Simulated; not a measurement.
# Fermi surface of a single layer of ScHCl (space group of the slab cell P-3m1)

The calculation's input:

```yaml
crystal:
  lattice:
    - [3.49525337, 0.0, 0.0]
    - [-1.74762668, 3.02697821, 0.0]
    - [0.0, 0.0, 18.7437988]
  atoms:
    - { symbol: Sc, position: [0.33333333, 0.66666667, 0.56693203] }
    - { symbol: Sc, position: [0.66666667, 0.33333333, 0.43306797] }
    - { symbol: H, position: [0.33333333, 0.66666667, 0.46014772] }
    - { symbol: H, position: [0.66666667, 0.33333333, 0.53985228] }
    - { symbol: Cl, position: [0.0, 0.0, 0.34678136] }
    - { symbol: Cl, position: [0.0, 0.0, 0.65321864] }
basis:
  ecutwfc: 420
kpoints:
  mp_grid: { grid: [24, 24, 1] }
hamiltonian:
  xc: pbe
scf:
  occupations: { method: gaussian, width: 0.05 }
output:
  forces: true
  eigenvalues: true
  eigenstates:
    nscf_kmesh: { grid: [48, 48, 1] }
    top_band: c12
    de_dk: true
    localisation: true
checkpoint:
  write: ck
  compress: false
  write_wavefunctions: false
  write_every: 100000
magnetization:
  noncollinear: true
  spin_orbit: true
```

Command:

```sh
dft run input.yaml --threads 2 --pin off --max-ram 5120MiB --backend cpu --events-out ev --progress --plain --runs-dir out
```

The calculation used an electronic-structure code, DFT PBE, spin-orbit coupling, plane waves, PAW; levels and slopes on a dense k mesh at the converged density. Non-magnetic. With an inversion centre and no moment every band is doubly degenerate; a pair is shown and named once. The levels come from a k mesh of 48×48×1 points. Cell and positions as given, without relaxation. The cell comes from a database of computed structures, not from a measurement.

### 1. The sheets

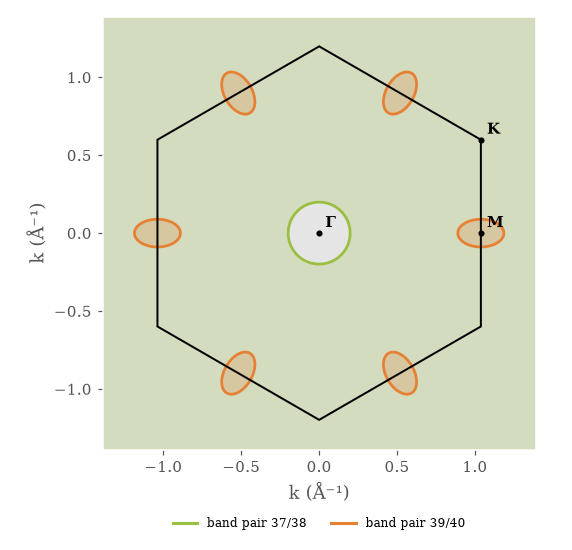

Computed Fermi surface of this layer. Contours mark where each band crosses the level; filled states are shaded.

Question: Summarise the topology of this Fermi surface.

Answer: Two doubly degenerate bands cross the Fermi level.

Band pair 37/38: one hole pocket centred at Γ (3.4 % of the zone). Band pair 39/40: three electron closed contours centred at M (each 1.1 % of the zone).

### 2. Shifting the Fermi level

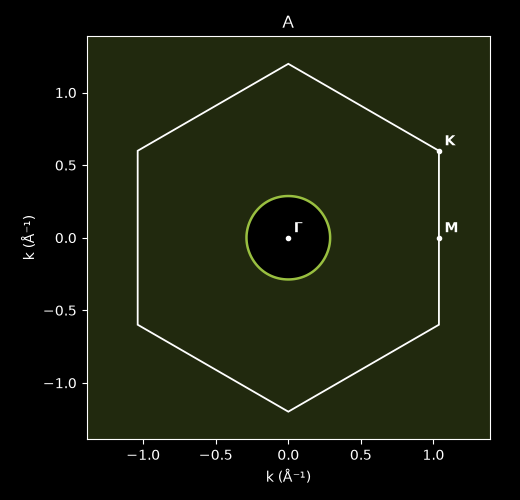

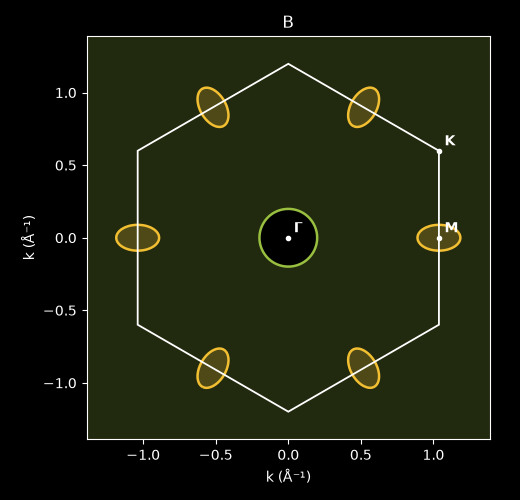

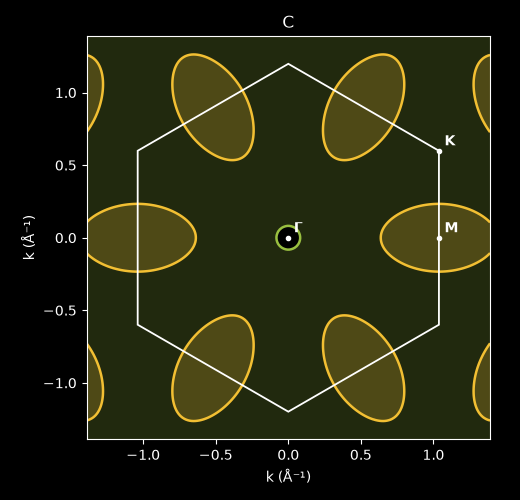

Constant-energy contours of this layer at the Fermi level, 0.25 eV below it and 0.25 eV above it, in shuffled order (rigid bands, one colour a band; states under the level are shaded).

Question: Which panel is which?

Answer: A lies 0.25 eV below, B is the Fermi surface and C lies 0.25 eV above: electron regions grow and hole regions shrink with energy.

Question: What does the calculation give for the electrons per cell that each shift takes, and for the density of states?

Answer: Lowering the level removes 0.14 electrons per primitive cell and raising it adds 0.45. The density of states goes from 0.33 through 1.7 to 2.0 states/eV.

### 3. Cuts and bands

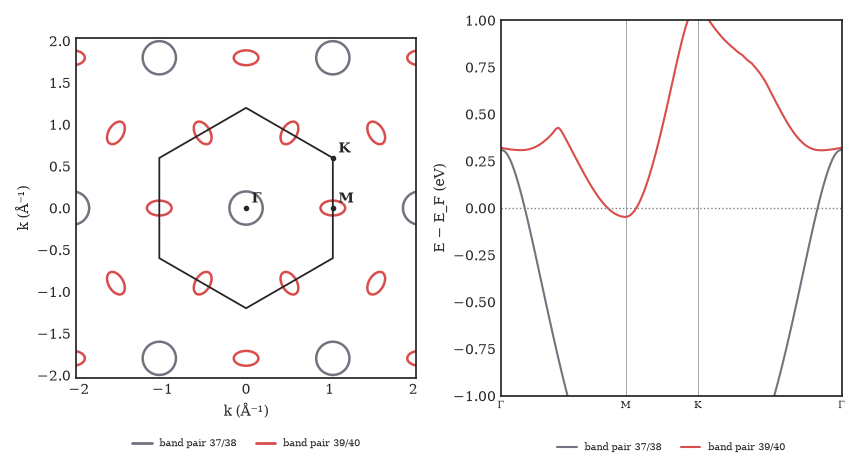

This layer: cut through the Fermi surface in the plane of the sheet, and the bands that cross the Fermi level.

Question: For each band, read its level at the labelled points (eV from the Fermi level).

Answer:
```json
{"band": "band pair 37/38", "Γ": "+0.31", "K": "below", "M": "below"}
{"band": "band pair 39/40", "Γ": "+0.32", "K": "above", "M": "−0.05"}
```

Negative values are filled states; "above" and "below" lie outside the plotted window.

Necks and pockets thinner than about two mesh steps aren't resolved, so separate pockets may in truth be joined.

Cost: 3.1 min on 2 threads of Intel(R) Xeon(R) 6975P-C (Granite Rapids) (shared host), peak memory 2.1 GiB.
